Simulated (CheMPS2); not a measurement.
# CH4S (methanethiol): DMRG/ANO-RCC-MB

What is the vertical ionisation energy of CH4S (methanethiol) at DMRG/ANO-RCC-MB? 

Program for the calculation: CheMPS2 1.8.12.

3 further runs of the same task are left out: 3 set aside as unsound or not needed.

**The experiment to reproduce.**

NIST CCCBDB quotes, for the gas: vertical ionisation energy 9.44 eV.

The results are compared with them further down.

## 1. The system as given

CH4S: 6 atoms, total charge 0, spin state singlet. As SMILES, `CS`. Geometry: relaxed at PBE0-D4/def2-TZVP.

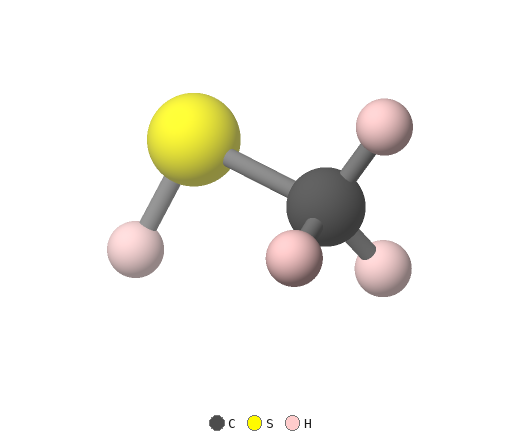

The structure, seen from a chosen angle (carbon dark grey, sulfur yellow, hydrogen pink).

## 2. The energy at DMRG/ANO-RCC-MB

Input file integrals.py:

```python
from pyscf import ao2mo, cc, dft, gto, mcscf, mp, scf
from pyscf.tools import fcidump

geom = "mol.xyz"
mol = gto.M(
    atom=geom,
    basis="ano-rcc-mb",
    verbose=4,
    max_memory=2000,
)
print("nao: %d" % (mol.nao))
mf = scf.RHF(mol)
mf.conv_tol = 1e-10
mf.max_cycle = 200
mf.kernel()
if not mf.converged:
    mf = mf.newton().run(mf.mo_coeff, mf.mo_occ)
print(f"E(SCF): {mf.e_tot:.10f}")
ref = mf
pt = mp.MP2(ref, frozen=6).run()
mycc = cc.CCSD(ref, frozen=6)
mycc.max_cycle = 150
mycc.kernel()
print("E(MP2): %.10f" % (pt.e_tot))
if mycc.converged:
    print(f"CCSD total energy: {mycc.e_tot:.10f}")
    print(f"E(CCSD(T)): {mycc.e_tot + mycc.ccsd_t():.10f}")
    print(f"T1 diagnostic: {mycc.get_t1_diagnostic():.4f}")
ks = dft.RKS(mol, xc="pbe0").set(conv_tol=1e-9, verbose=3).run()
if ks.converged:
    print("E(PBE0): %.8f" % (ks.e_tot))
ks = dft.RKS(mol, xc="m062x").set(conv_tol=1e-9, verbose=3).run()
if ks.converged:
    print("E(M06-2X): %.8f" % (ks.e_tot))
ks = dft.RKS(mol, xc="camb3lyp").set(conv_tol=1e-9, verbose=3).run()
if ks.converged:
    print(f"E(CAM-B3LYP): {ks.e_tot:.8f}")
occ_no, mo = mcscf.addons.make_natural_orbitals(cc.CCSD(mf, frozen=6).run())
mf.mo_coeff = mo
cas = mcscf.CASCI(mf, 12, 14)
h1, ecore = cas.get_h1eff()
fcidump.from_integrals("FCIDUMP", h1, cas.get_h2eff(), 12, 14, nuc=ecore, ms=0)
ci = mcscf.CASCI(mf, 12, (7, 7))
ci.fix_spin_(ss=0)
ci.fcisolver.conv_tol = 1e-10
ci.fcisolver.max_cycle = 200
ci.kernel()
print("FCI energy: %.10f" % (ci.e_tot))
```

Input file dmrg.input:

```
FCIDUMP = FCIDUMP
GROUP = 0
MULTIPLICITY = 1
NELECTRONS = 14
IRREP = 0
EXCITATION = 0
SWEEP_STATES = 25, 50, 100, 100
SWEEP_ENERGY_CONV = 1e-05, 1e-05, 1e-05, 1e-07
SWEEP_MAX_SWEEPS = 4, 3, 2, 6
SWEEP_NOISE_PREFAC = 0.05, 0.05, 0.005, 0.0
SWEEP_DVDSON_RTOL = 1e-04, 1e-04, 1e-04, 1e-05
NOCC = 0
NACT = 12
NVIR = 0
MOLCAS_FIEDLER = TRUE
PRINT_CORR = TRUE
TMP_FOLDER = .
```

Launch:

```console
$ python integrals.py && chemps2 --file=dmrg.input
```

What it wrote:

```text
$ python integrals.py

[... 98 lines left out ...]
CCSD total energy: -437.4191844049
[... 87 lines left out ...]
CASCI converged
[... 97 lines left out ...]
***     Maximum discarded weight = 4.52760114926489e-05
[... 28 lines left out ...]
***     Minimum energy           = -437.418999647463
[... 28 lines left out ...]
***     Minimum energy           = -437.419570312875
[... 29 lines left out ...]
***     Minimum energy           = -437.419643779351
[... 22 lines left out ...]
***     Maximum discarded weight = 4.46166474863457e-06
[... 29 lines left out ...]
***     Maximum discarded weight = 4.74690269856624e-06
[... 29 lines left out ...]
***     Maximum discarded weight during the last sweep     = 4.73301437142714e-06
[... 89 lines left out ...]
   Columns 9 to 12

    0.000066    0.000020    0.000520    0.000022
    0.000322    0.000064    0.000029    0.000026
    0.000301    0.001611    0.001712    0.006063
[... 8 lines of this table left out ...]
    0.000439    0.004839    0.004773   -0.000073

--------------------------------------------------------
Two-orbital mutual information = 0.5 * ( s1(i) + s1(j) - s2(i,j) ) * ( 1 - delta(i,j) )
Hamiltonian index order is used!

   Columns 1 to 8

    0           0.000300    0.000041    0.000118    0.000157    0.000543    0.001237    0.001698
    0.000300    0           0.000225    0.000499    0.000024    0.001884    0.001355    0.005080
    0.000041    0.000225    0           0.004972    0.010509    0.003222    0.004107    0.004046
[... 8 lines of this table left out ...]
    0.000024    0.000020    0.030610    0.005903    0.013437    0.004031    0.003248    0.002205

   Columns 9 to 12

    0.002438    0.000022    0.001464    0.000024
    0.002581    0.000111    0.000031    0.000020
    0.000518    0.008280    0.009067    0.030610
[... 8 lines of this table left out ...]
    0.000575    0.012900    0.011955    0

--------------------------------------------------------
```

It took 43 s on 1 thread of Arm Neoverse V1, shared host; peak memory 0.27 GiB.

## 3. The doublet cation: a single-point energy at DMRG/ANO-RCC-MB

Input file prepare.py:

```python
from pyscf import ao2mo, cc, dft, gto, mcscf, mp, scf
from pyscf.tools import fcidump

mol = gto.M(atom="""
C     -0.144730    -0.282510    -0.375110
S      0.565000     0.041950     1.253720
H     -1.183620     0.040360    -0.430010
H     -0.109440    -1.363350    -0.511920
H      0.439040     0.186520    -1.166170
H      0.433740     1.377050     1.229490
""", basis="ano-rcc-mb", charge=1, spin=1, verbose=3)
print("basis functions          = %d" % (mol.nao))
mf = scf.ROHF(mol)
mf.conv_tol = 1e-10
mf.max_cycle = 200
mf.kernel()
if not mf.converged:
    mf = mf.newton().run(mf.mo_coeff, mf.mo_occ)
print("E(SCF)                   = %.10f" % (mf.e_tot))
ref = scf.UHF(mol).run(mf.make_rdm1(), conv_tol=1e-10)
pt = mp.MP2(ref, frozen=6).run()
mycc = cc.CCSD(ref, frozen=6)
mycc.max_cycle = 150
mycc.kernel()
print(f"MP2 total energy         = {pt.e_tot:.10f}")
if mycc.converged:
    print("CCSD total energy        = %.10f" % (mycc.e_tot))
    print(f"E(CCSD(T))               = {mycc.e_tot + mycc.ccsd_t():.10f}")
ks = dft.UKS(mol, xc="pbe0").set(conv_tol=1e-9, verbose=3).run(mf.make_rdm1())
if ks.converged:
    print("E(PBE0)                  = %.8f" % (ks.e_tot))
ks = dft.UKS(mol, xc="m062x").set(conv_tol=1e-9, verbose=3).run(mf.make_rdm1())
if ks.converged:
    print("E(M06-2X)                = %.8f" % (ks.e_tot))
ks = dft.UKS(mol, xc="camb3lyp").set(conv_tol=1e-9, verbose=3).run(mf.make_rdm1())
if ks.converged:
    print(f"E(CAM-B3LYP)             = {ks.e_tot:.8f}")
occ_no, mo = mcscf.addons.make_natural_orbitals(mp.MP2(mf.to_uhf(), frozen=6).run())
mf.mo_coeff = mo
cas = mcscf.CASCI(mf, 12, 13)
h1, ecore = cas.get_h1eff()
fcidump.from_integrals("FCIDUMP", h1, cas.get_h2eff(), 12, 13, nuc=ecore, ms=1)
ci = mcscf.CASCI(mf, 12, (7, 6))
ci.fix_spin_(ss=0.75)
ci.fcisolver.conv_tol = 1e-10
ci.fcisolver.max_cycle = 200
ci.kernel()
print(f"E(FCI)                   = {ci.e_tot:.10f}")
```

Input file chemps2.input:

```
FCIDUMP = FCIDUMP
GROUP = 0
MULTIPLICITY = 2
NELECTRONS = 13
IRREP = 0
EXCITATION = 0
SWEEP_STATES = 25, 50, 100, 100
SWEEP_ENERGY_CONV = 1e-04, 1e-04, 1e-04, 1e-06
SWEEP_MAX_SWEEPS = 3, 4, 3, 6
SWEEP_NOISE_PREFAC = 0.05, 0.05, 0.005, 0.0
SWEEP_DVDSON_RTOL = 3e-05, 3e-05, 3e-05, 3e-06
NOCC = 0
NACT = 12
NVIR = 0
MOLCAS_FIEDLER = FALSE
PRINT_CORR = TRUE
TMP_FOLDER = .
```

Launch:

```console
$ python prepare.py && chemps2 --file=chemps2.input
```

What it wrote:

```text
$ python prepare.py
[... 7 lines left out ...]
MP2 total energy         = -437.0259764895
[... 97 lines left out ...]
***     Maximum discarded weight = 1.39091806404226e-06
[... 29 lines left out ...]
***     Maximum discarded weight = 0.000392856113237612
[... 35 lines left out ...]
***     Minimum energy           = -437.048505928299
[... 30 lines left out ...]
***     Maximum discarded weight = 6.67788589317604e-06
[... 29 lines left out ...]
***     Maximum discarded weight = 5.80128070666894e-05
[... 35 lines left out ...]
***     Minimum energy           = -437.051795001385
[... 29 lines left out ...]
***     Minimum energy           = -437.051816632678
[... 30 lines left out ...]
***     Maximum discarded weight during the last sweep     = 5.91590820509887e-05
[... 89 lines left out ...]
   Columns 9 to 12

    0.000497    0.000257    0.000046    0.000038
    0.001009    0.001374    0.001539    0.004445
    0.003329    0.002166    0.000187    0.001036
[... 8 lines of this table left out ...]
    0.000965    0.003299    0.004472   -0.000062

--------------------------------------------------------
Two-orbital mutual information = 0.5 * ( s1(i) + s1(j) - s2(i,j) ) * ( 1 - delta(i,j) )
Hamiltonian index order is used!

   Columns 1 to 8

    0           0.000469    0.001204    0.000175    0.000041    0.000941    0.000466    0.003642
    0.000469    0           0.004695    0.007875    0.007602    0.004820    0.000307    0.007455
    0.001204    0.004695    0           0.008355    0.000598    0.009425    0.000286    0.004581
[... 8 lines of this table left out ...]
    0.000031    0.019118    0.002836    0.010799    0.011257    0.002981    0.000553    0.002462

   Columns 9 to 12

    0.003258    0.000676    0.000054    0.000031
    0.003966    0.005321    0.007765    0.019118
    0.035041    0.010603    0.000293    0.002836
[... 8 lines of this table left out ...]
    0.001287    0.007720    0.011430    0

--------------------------------------------------------
```

Run time: 59 s. Hardware: 1 thread of Arm Neoverse V1, shared host; peak memory 0.29 GiB.

## 4. What came out

Level: DMRG/ANO-RCC-MB, 6 core orbitals frozen.

| quantity | value |
| --- | --- |
| run 1, DMRG/ANO-RCC-MB: total energy | -437.41979 Eh |
| run 1, DMRG/ANO-RCC-MB: T1 diagnostic of the CCSD step | 0.004 |
| doublet cation: total energy | -437.05182 Eh |
| vertical ionisation energy (to the doublet cation) | 10.013 eV |

What this shows: Removing an electron at fixed nuclei costs 10.01 eV (231 kcal/mol). The measured vertical value is 9.44 eV (NIST CCCBDB): this level is 0.57 eV (6 %) too high. In a minimal basis such a difference can be off by several eV, whatever the method. The basis (run 1, DMRG/ANO-RCC-MB) was made for a relativistic Hamiltonian, but the run is non-relativistic. The basis (doublet cation) was made for a relativistic Hamiltonian, but the run is non-relativistic.
